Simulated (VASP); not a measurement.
# EuTiO₃: zone-centre modes as displacements

EuTiO₃, cubic, space group Pm3̄m (No. 221). Drawn are two of the zone-centre modes. The arrows give direction and relative size of each atom's displacement. Modes computed with LDA+U in VASP (6 × 6 × 6 k-points), at the computed lattice constants.

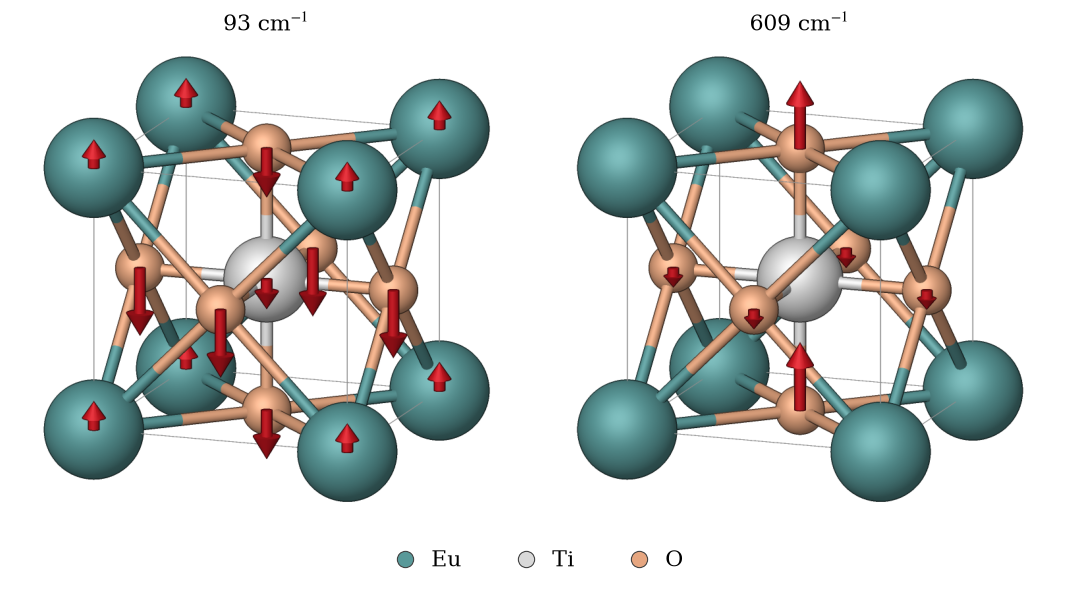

The mode at 93 cm⁻¹ is threefold, so the motion can also point elsewhere; in it O has 53 % of the kinetic energy. The mode at 609 cm⁻¹ is threefold, so the motion can also point elsewhere; in it O has 96 % of the kinetic energy.

The run is spin-polarised.

Run time: 7.2 min on 4 MPI ranks of AMD EPYC 7R43 (Zen 3), shared host (VASP, finite displacements, LDA+U, spin-polarised, EuTiO3, 5 atoms, k-mesh 6×6×6, cutoff 520 eV).
